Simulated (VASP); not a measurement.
# CdS: density of states

Hawleyite (CdS) (space group F4̄3m, No. 216), with a = 5.762 Å. Computed with LDA in VASP (9 × 9 × 9 k-points). The cell was relaxed with LDA. Zero is the top of the valence band.

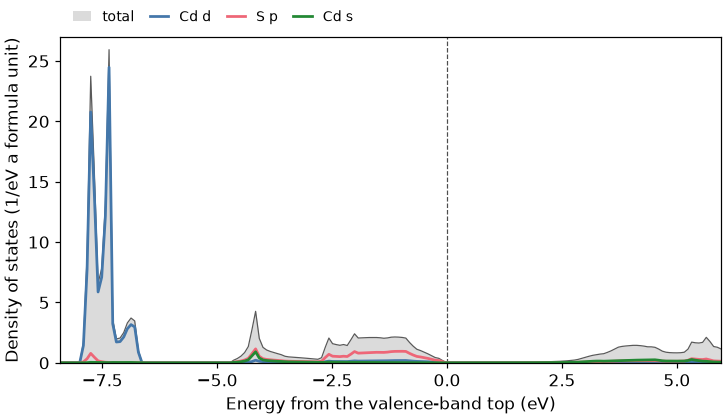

A gap of 0.97 eV parts the filled from the empty states on this mesh. From about −4.6 eV up to zero the filled states follow one another without a break and hold 6 electrons a formula unit; taken together they are mainly S p (about 35 %). The next group, from −7.9 to −6.7 eV, holds 10 electrons: mostly Cd d (about 90 %). LDA puts such filled d levels too high, by one to three eV. The run's other 2 electrons a formula unit lie deeper. LDA as a rule gives too small a gap, so the measured one is probably larger. Just above the gap the states are so sparse that the curve seems empty up to about 2.6 eV. Shares are parts of the total, and like the curves by orbital they count only what lies inside spheres round the atoms. CdS usually takes another structure.

Run time: 7.2 s on 2 MPI ranks of Intel Xeon 6975P-C (Granite Rapids), shared host (VASP, SCF and DOS, LDA, CdS, 2 atoms, k-mesh 9×9×9, cutoff 400 eV).
